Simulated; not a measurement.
# Ba on the K site in K₄BeP₂: how the atoms around it move

Ba on the K site in K₄BeP₂, a crystal with space group R3̄m: neutral, in a supercell of 28 atoms whose total spin moment was set to 1 μB. The atoms were relaxed with PBEsol.

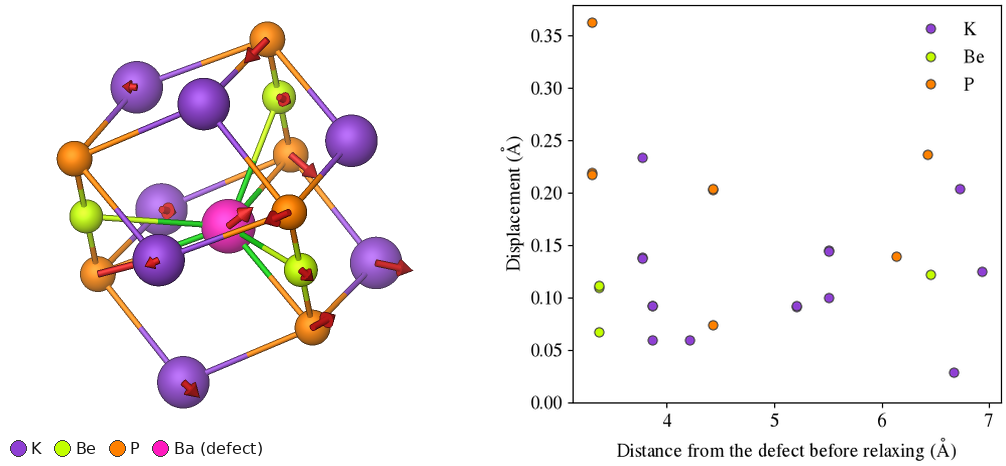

Left: the surroundings of the defect before relaxing, with arrows 4 times as long as the displacements. Right: how far each other atom moves.

The nearest neighbours of the Ba atom are three P and three Be. Some of them move toward it and others away: P from 3.30 Å to 3.14–3.24 Å; Be from 3.36 Å to 3.27–3.44 Å. Most of their motion is sideways. Ba itself leaves the site's centre by 0.21 Å. The largest displacement of another atom is 0.36 Å; beyond 4.5 Å, half the shortest distance between a defect and its periodic image, no atom moves by more than 0.24 Å.

Cost of the run (relaxation of atoms, PBEsol, spin-polarised, K15BaBe4P8, 28 atoms, k-mesh 1×1×1, cutoff 420 eV): 23 s of wall time on 4 threads of Arm Neoverse V2, shared host.
